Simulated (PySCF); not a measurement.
**LiO⁻ at other levels of theory**

Aim: see what other levels and later steps give for LiO⁻.

Computed with PySCF 2.14.0. Level: method and basis as typed in the scripts.

3 further runs of the same task are left out: 3 that didn't finish.

## Step 1: The system as given

LiO⁻: 2 atoms, charge -1, spin multiplicity 1.

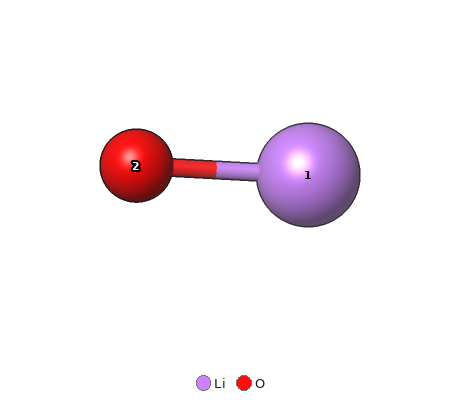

Start geometry, drawn with lithium purple, oxygen red; atoms are numbered from 1 in the order of the file.

## Step 2: The run that the others are compared with

input.py reads:

```python
from pyscf import gto, dft
from pyscf.geomopt.geometric_solver import optimize

mol = gto.M(
    atom='Li 0 0 0; O 0 0 1.846',
    basis='6-31+g*',
    charge=-1,
    spin=0,
    symmetry=True,
    verbose=4,
)
mf = dft.RKS(mol, xc='scan')
mf = mf.newton()
mf.kernel()
g = mf.nuc_grad_method()
g.grid_response = True
mol_eq = optimize(g.as_scanner(), maxsteps=30)
print('optimised geometry (angstrom)')
print(mol_eq.tostring('raw'))
print('orbital energies (hartree):', mf.mo_energy[..., max(0, mol.nelec[1]-3):mol.nelec[0]+3].round(4))
```

Run with:

```
OMP_NUM_THREADS=1 python input.py
```

Standard output:

```text
[lines on the frontier levels of each cycle are left out]
PySCF version 2.14.0

[INPUT] verbose = 4
[INPUT] num. atoms = 2
[INPUT] num. electrons = 12
[INPUT] charge = -1
[INPUT] spin (= nelec alpha-beta = 2S) = 0
[INPUT] symmetry True subgroup None
[INPUT] Mole.unit = angstrom
[INPUT] Symbol           X                Y                Z      unit          X                Y                Z       unit  Magmom
[INPUT]  1 Li     0.000000000000   0.000000000000   0.000000000000 AA    0.000000000000   0.000000000000   0.000000000000 Bohr   0.0
[INPUT]  2 O      0.000000000000   0.000000000000   1.846000000000 AA    0.000000000000   0.000000000000   3.488434425947 Bohr   0.0

nuclear repulsion = 6.87987706504875
point group symmetry = Coov
symmetry origin: [0.         0.         2.53704322]
symmetry axis x: [1. 0. 0.]
symmetry axis y: [0. 1. 0.]
symmetry axis z: [0. 0. 1.]
num. orbitals of irrep A1 = 16
num. orbitals of irrep E1x = 8
num. orbitals of irrep E1y = 8
num. orbitals of irrep E2x = 2
num. orbitals of irrep E2y = 2
number of shells = 16
number of NR pGTOs = 62
number of NR cGTOs = 36
basis = 6-31+g*
ecp = {}
Freeze 0 electrons in irreps []
    12 free electrons in irreps A1 E1x E1y E2x E2y

******** <class 'pyscf.soscf.newton_ah.SecondOrderSymAdaptedRKS'> ********
method = SecondOrderSymAdaptedRKS
initial guess = minao
damping factor = 0
level_shift factor = 0
DIIS = <class 'pyscf.scf.diis.CDIIS'>
diis_start_cycle = 1
diis_space = 8
diis_damp = 0
SCF conv_tol = 1e-09
SCF conv_tol_grad = None
SCF max_cycles = 50
direct_scf = True
direct_scf_tol = 1e-13
XC library pyscf.dft.libxc version 7.0.0
    S. Lehtola, C. Steigemann, M. J.T. Oliveira, and M. A.L. Marques.,  SoftwareX 7, 1–5 (2018)
XC functionals = scan
    J. Sun, A. Ruzsinszky, and J. P. Perdew.,  Phys. Rev. Lett. 115, 036402 (2015)
    J. Sun, A. Ruzsinszky, and J. P. Perdew.,  Phys. Rev. Lett. 115, 036402 (2015)
radial grids:
    Treutler-Ahlrichs [JCP 102, 346 (1995); DOI:10.1063/1.469408] (M4) radial grids

becke partition: Becke, JCP 88, 2547 (1988); DOI:10.1063/1.454033
pruning grids: <function nwchem_prune>
grids dens level: 3
symmetrized grids: True
atomic radii adjust function: <function treutler_atomic_radii_adjust>
small_rho_cutoff = 0
******** <class 'pyscf.dft.rks_symm.SymAdaptedRKS'> Newton solver flags ********
SCF tol = 1e-09
conv_tol_grad = None
max. SCF cycles = 50
direct_scf = True
direct_scf_tol = 1e-13
max_cycle_inner = 12
max_stepsize = 0.05
ah_start_tol = 1e+09
ah_level_shift = 0
ah_conv_tol = 1e-12
ah_lindep = 1e-14
ah_start_cycle = 1
ah_max_cycle = 40
ah_grad_trust_region = 2.5
kf_interval = 4
kf_trust_region = 5
canonicalization = True
Set conv_tol_grad to 3.16228e-05
Initial guess from minao.
tot grids = 27808
Initial guess E= -82.1282954605387  |g|= 1.34672
macro= 0  E= -82.5342603922903  delta_E= -0.405965  |g|= 0.451357  3 KF 16 JK
macro= 1  E= -82.5759786229154  delta_E= -0.0417182  |g|= 0.638109  3 KF 15 JK
macro= 2  E= -82.6358598526133  delta_E= -0.0598812  |g|= 0.514019  2 KF 5 JK
macro= 3  E= -82.6485489897744  delta_E= -0.0126891  |g|= 0.0298819  3 KF 9 JK
macro= 4  E= -82.6489113066747  delta_E= -0.000362317  |g|= 0.0147742  2 KF 6 JK
macro= 5  E= -82.6489769784484  delta_E= -6.56718e-05  |g|= 0.000163554  3 KF 13 JK
macro= 6  E= -82.6489769829537  delta_E= -4.50535e-09  |g|= 5.04796e-05  1 KF 6 JK
macro= 7  E= -82.6489769829538  delta_E= -5.68434e-14  |g|= 8.38236e-06  1 KF 2 JK
Canonicalize SCF orbitals
macro X = 8  E=-82.6489769829538  |g|= 8.38236e-06  total 19 KF 81 JK
converged SCF energy = -82.6489769829538

WARN: Orbital degeneracy broken

Create scanner for <class 'pyscf.grad.rks.Gradients'>
Create scanner for <class 'pyscf.soscf.newton_ah.SecondOrderSymAdaptedRKS'>
input.py

Current date and time:

#|     Arguments passed to driver run_optimizer():      |#
logIni                    <dir>
maxiter                   30
----------------------------------------------------------
Custom engine selected.
Bonds will be generated from interatomic distances less than 1.20 times sum of covalent radii
6 internal coordinates being used (instead of 6 Cartesians)
Internal coordinate system (atoms numbered from 1):
Distance 1-2
Translation-X 1-2
Translation-Y 1-2
Translation-Z 1-2
Rotation-A 1-2
Rotation-B 1-2
Rotation-C 1-2
> ===== Optimization Info: ====
> Job type: Energy minimization
> Maximum number of optimization cycles: 30
> Initial / maximum trust radius (Angstrom): 0.100 / 0.300
> Convergence Criteria:
> Will converge when all 5 criteria are reached:
>  |Delta-E| < 1.00e-06
>  RMS-Grad  < 3.00e-04
>  Max-Grad  < 4.50e-04
>  RMS-Disp  < 1.20e-03
>  Max-Disp  < 1.80e-03
> === End Optimization Info ===

Geometry optimization cycle 1
Cartesian coordinates (Angstrom)
 Atom        New coordinates             dX        dY        dZ
  Li   0.000000   0.000000   0.000000    0.000000  0.000000  0.000000
   O   0.000000   0.000000   1.846000    0.000000  0.000000  0.000000

WARN: Mole.unit (angstrom) is changed to Bohr

New geometry
   1 Li     0.000000000000   0.000000000000   0.000000000000 AA    0.000000000000   0.000000000000   0.000000000000 Bohr
   2 O      0.000000000000   0.000000000000   1.846000000000 AA    0.000000000000   0.000000000000   3.488434425947 Bohr
Freeze 0 electrons in irreps []
    12 free electrons in irreps A1 E1x E1y E2x E2y

******** <class 'pyscf.scf.hf.SecondOrderSymAdaptedRKS_Scanner'> ********
method = SecondOrderSymAdaptedRKS_Scanner
initial guess = minao
damping factor = 0
level_shift factor = 0
DIIS = <class 'pyscf.scf.diis.CDIIS'>
diis_start_cycle = 1
diis_space = 8
diis_damp = 0
SCF conv_tol = 1e-09
SCF conv_tol_grad = None
SCF max_cycles = 50
direct_scf = True
direct_scf_tol = 1e-13
XC library pyscf.dft.libxc version 7.0.0
    S. Lehtola, C. Steigemann, M. J.T. Oliveira, and M. A.L. Marques.,  SoftwareX 7, 1–5 (2018)
XC functionals = scan
    J. Sun, A. Ruzsinszky, and J. P. Perdew.,  Phys. Rev. Lett. 115, 036402 (2015)
    J. Sun, A. Ruzsinszky, and J. P. Perdew.,  Phys. Rev. Lett. 115, 036402 (2015)
radial grids:
    Treutler-Ahlrichs [JCP 102, 346 (1995); DOI:10.1063/1.469408] (M4) radial grids

becke partition: Becke, JCP 88, 2547 (1988); DOI:10.1063/1.454033
pruning grids: <function nwchem_prune>
grids dens level: 3
symmetrized grids: True
atomic radii adjust function: <function treutler_atomic_radii_adjust>
small_rho_cutoff = 0
******** <class 'pyscf.dft.rks_symm.SymAdaptedRKS'> Newton solver flags ********
SCF tol = 1e-09
conv_tol_grad = None
max. SCF cycles = 50
direct_scf = True
direct_scf_tol = 1e-13
max_cycle_inner = 12
max_stepsize = 0.05
ah_start_tol = 1e+09
ah_level_shift = 0
ah_conv_tol = 1e-12
ah_lindep = 1e-14
ah_start_cycle = 1
ah_max_cycle = 40
ah_grad_trust_region = 2.5
[... 261 lines left out ...]
macro X = 5  E=-82.6562521146023  |g|= 4.42345e-06  total 10 KF 36 JK
converged SCF energy = -82.6562521146023

WARN: Orbital degeneracy broken

******** <class 'pyscf.grad.rhf.Gradients_Scanner'> for <class 'pyscf.scf.hf.SecondOrderSymAdaptedRKS_Scanner'> ********
unit = Eh/Bohr
grid_response = True
--------------- SecondOrderSymAdaptedRKS_Scanner gradients ---------------
         x                y                z
0 Li     0.0000000000     0.0000000000    -0.0022246053
1 O     0.0000000000     0.0000000000     0.0022246053
----------------------------------------------
cycle 4: E = -82.6562521146  dE = -0.000446735  norm(grad) = 0.00314607
Step    3 : Displace = 2.413e-02/2.413e-02 (rms/max) Trust = 1.414e-01 (=) Grad = 2.225e-03/2.225e-03 (rms/max) E (change) = -82.6562521146 (-4.467e-04) Quality = 0.792
Hessian Eigenvalues: 5.00000e-02 5.00000e-02 5.00000e-02 ... 5.00000e-02 5.00000e-02 1.59970e-01

Geometry optimization cycle 5
Cartesian coordinates (Angstrom)
 Atom        New coordinates             dX        dY        dZ
  Li   0.000000   0.000000   0.100027    0.000000  0.000000  0.003679
   O   0.000000   0.000000   1.745973    0.000000  0.000000 -0.003679
New geometry
   1 Li     0.000000000000   0.000000000000   0.100027059784 AA    0.000000000000   0.000000000000   0.189023748037 Bohr
   2 O      0.000000000000   0.000000000000   1.745972940216 AA    0.000000000000   0.000000000000   3.299410677909 Bohr
Freeze 0 electrons in irreps []
    12 free electrons in irreps A1 E1x E1y E2x E2y

******** <class 'pyscf.scf.hf.SecondOrderSymAdaptedRKS_Scanner'> ********
method = SecondOrderSymAdaptedRKS_Scanner
initial guess = minao
damping factor = 0
level_shift factor = 0
DIIS = <class 'pyscf.scf.diis.CDIIS'>
diis_start_cycle = 1
diis_space = 8
diis_damp = 0
SCF conv_tol = 1e-09
SCF conv_tol_grad = None
SCF max_cycles = 50
direct_scf = True
direct_scf_tol = 1e-13
XC library pyscf.dft.libxc version 7.0.0
    S. Lehtola, C. Steigemann, M. J.T. Oliveira, and M. A.L. Marques.,  SoftwareX 7, 1–5 (2018)
XC functionals = scan
    J. Sun, A. Ruzsinszky, and J. P. Perdew.,  Phys. Rev. Lett. 115, 036402 (2015)
    J. Sun, A. Ruzsinszky, and J. P. Perdew.,  Phys. Rev. Lett. 115, 036402 (2015)
radial grids:
    Treutler-Ahlrichs [JCP 102, 346 (1995); DOI:10.1063/1.469408] (M4) radial grids

becke partition: Becke, JCP 88, 2547 (1988); DOI:10.1063/1.454033
pruning grids: <function nwchem_prune>
grids dens level: 3
symmetrized grids: True
atomic radii adjust function: <function treutler_atomic_radii_adjust>
small_rho_cutoff = 0
******** <class 'pyscf.dft.rks_symm.SymAdaptedRKS'> Newton solver flags ********
SCF tol = 1e-09
conv_tol_grad = None
max. SCF cycles = 50
direct_scf = True
direct_scf_tol = 1e-13
max_cycle_inner = 12
max_stepsize = 0.05
ah_start_tol = 1e+09
ah_level_shift = 0
ah_conv_tol = 1e-12
ah_lindep = 1e-14
ah_start_cycle = 1
ah_max_cycle = 40
ah_grad_trust_region = 2.5
kf_interval = 4
kf_trust_region = 5
canonicalization = True
Set conv_tol_grad to 3.16228e-05
tot grids = 27808
Initial guess E= -82.6560713010621  |g|= 0.0251311
macro= 0  E= -82.6560173035515  delta_E= 5.39975e-05  |g|= 0.00368052  3 KF 9 JK
macro= 1  E= -82.6562387796988  delta_E= -0.000221476  |g|= 0.00836192  2 KF 5 JK
macro= 2  E= -82.6562690571547  delta_E= -3.02775e-05  |g|= 0.00118993  2 KF 8 JK
macro= 3  E= -82.6562690679019  delta_E= -1.07472e-08  |g|= 2.06029e-05  2 KF 6 JK
macro= 4  E= -82.6562690679019  delta_E= 5.68434e-14  |g|= 3.2872e-06  1 KF 2 JK
Canonicalize SCF orbitals
macro X = 5  E=-82.6562690679019  |g|= 3.2872e-06  total 11 KF 36 JK
converged SCF energy = -82.6562690679019

WARN: Orbital degeneracy broken

******** <class 'pyscf.grad.rhf.Gradients_Scanner'> for <class 'pyscf.scf.hf.SecondOrderSymAdaptedRKS_Scanner'> ********
unit = Eh/Bohr
grid_response = True
--------------- SecondOrderSymAdaptedRKS_Scanner gradients ---------------
         x                y                z
0 Li     0.0000000000     0.0000000000    -0.0001774396
1 O     0.0000000000     0.0000000000     0.0001774396
----------------------------------------------
cycle 5: E = -82.6562690679  dE = -1.69533e-05  norm(grad) = 0.000250937
Step    4 : Displace = 3.679e-03/3.679e-03 (rms/max) Trust = 2.000e-01 (+) Grad = 1.774e-04/1.774e-04 (rms/max) E (change) = -82.6562690679 (-1.695e-05) Quality = 1.096
Hessian Eigenvalues: 5.00000e-02 5.00000e-02 5.00000e-02 ... 5.00000e-02 5.00000e-02 1.47211e-01

Geometry optimization cycle 6
Cartesian coordinates (Angstrom)
 Atom        New coordinates             dX        dY        dZ
  Li   0.000000   0.000000   0.100346    0.000000  0.000000  0.000319
   O   0.000000   0.000000   1.745654    0.000000  0.000000 -0.000319
New geometry
   1 Li     0.000000000000   0.000000000000   0.100345980148 AA    0.000000000000   0.000000000000   0.189626420182 Bohr
   2 O      0.000000000000   0.000000000000   1.745654019851 AA    0.000000000000   0.000000000000   3.298808005765 Bohr
Freeze 0 electrons in irreps []
    12 free electrons in irreps A1 E1x E1y E2x E2y

******** <class 'pyscf.scf.hf.SecondOrderSymAdaptedRKS_Scanner'> ********
method = SecondOrderSymAdaptedRKS_Scanner
initial guess = minao
damping factor = 0
level_shift factor = 0
DIIS = <class 'pyscf.scf.diis.CDIIS'>
diis_start_cycle = 1
diis_space = 8
diis_damp = 0
SCF conv_tol = 1e-09
SCF conv_tol_grad = None
SCF max_cycles = 50
direct_scf = True
direct_scf_tol = 1e-13
XC library pyscf.dft.libxc version 7.0.0
    S. Lehtola, C. Steigemann, M. J.T. Oliveira, and M. A.L. Marques.,  SoftwareX 7, 1–5 (2018)
XC functionals = scan
    J. Sun, A. Ruzsinszky, and J. P. Perdew.,  Phys. Rev. Lett. 115, 036402 (2015)
    J. Sun, A. Ruzsinszky, and J. P. Perdew.,  Phys. Rev. Lett. 115, 036402 (2015)
radial grids:
    Treutler-Ahlrichs [JCP 102, 346 (1995); DOI:10.1063/1.469408] (M4) radial grids

becke partition: Becke, JCP 88, 2547 (1988); DOI:10.1063/1.454033
pruning grids: <function nwchem_prune>
grids dens level: 3
symmetrized grids: True
atomic radii adjust function: <function treutler_atomic_radii_adjust>
small_rho_cutoff = 0
******** <class 'pyscf.dft.rks_symm.SymAdaptedRKS'> Newton solver flags ********
SCF tol = 1e-09
conv_tol_grad = None
max. SCF cycles = 50
direct_scf = True
direct_scf_tol = 1e-13
max_cycle_inner = 12
max_stepsize = 0.05
ah_start_tol = 1e+09
ah_level_shift = 0
ah_conv_tol = 1e-12
ah_lindep = 1e-14
ah_start_cycle = 1
ah_max_cycle = 40
ah_grad_trust_region = 2.5
kf_interval = 4
kf_trust_region = 5
canonicalization = True
Set conv_tol_grad to 3.16228e-05
tot grids = 27808
Initial guess E= -82.6562675143441  |g|= 0.00230051
macro= 0  E= -82.6562691692364  delta_E= -1.65489e-06  |g|= 1.4141e-05  2 KF 7 JK
macro= 1  E= -82.6562691692365  delta_E= -9.9476e-14  |g|= 2.63503e-06  1 KF 2 JK
Canonicalize SCF orbitals
macro X = 2  E=-82.6562691692365  |g|= 2.63503e-06  total 4 KF 12 JK
converged SCF energy = -82.6562691692365

WARN: Orbital degeneracy broken

******** <class 'pyscf.grad.rhf.Gradients_Scanner'> for <class 'pyscf.scf.hf.SecondOrderSymAdaptedRKS_Scanner'> ********
unit = Eh/Bohr
grid_response = True
--------------- SecondOrderSymAdaptedRKS_Scanner gradients ---------------
         x                y                z
0 Li     0.0000000000     0.0000000000     0.0000093804
1 O     0.0000000000     0.0000000000    -0.0000093804
----------------------------------------------
cycle 6: E = -82.6562691692  dE = -1.01335e-07  norm(grad) = 1.32658e-05
Step    5 : Displace = 3.189e-04/3.189e-04 (rms/max) Trust = 2.828e-01 (+) Grad = 9.380e-06/9.380e-06 (rms/max) E (change) = -82.6562691692 (-1.013e-07) Quality = 0.948
Hessian Eigenvalues: 5.00000e-02 5.00000e-02 5.00000e-02 ... 5.00000e-02 5.00000e-02 1.47211e-01
Converged! =D

    #| If this code has benefited your research, please support us by citing: |#
    #| Wang, L.-P.; Song, C.C. (2016) "Geometry optimization made simple with |#
    #| translation and rotation coordinates", J. Chem, Phys. 144, 214108.     |#
    #|                                     |#
optimised geometry (angstrom)
Li          0.00000000        0.00000000        0.10034598
O           0.00000000        0.00000000        1.74565402
orbital energies (hartree): [0.0295 0.0452 0.0452 0.0468 0.0708 0.0708]
```

It took 25 s on 1 thread of Arm Neoverse V2, shared host; peak memory 0.28 GiB.

It gives: at the starting geometry E(SCF) = -82.648977 Eh, 8 macro-iterations, optimised bond 1.645 Å in 6 steps; the optimisation lowers the energy by 0.198 eV.

Step by step:

```csv
step,energy from step 1 (hartree)
1,0.000000
2,-0.006403
3,-0.006828
4,-0.007275
5,-0.007292
6,-0.007292
```

The bond:

```csv
bond,before (Å),after (Å),change (Å)
Li1–O2,1.846,1.645,-0.201
```

(Part 1 of 3 ends here.)
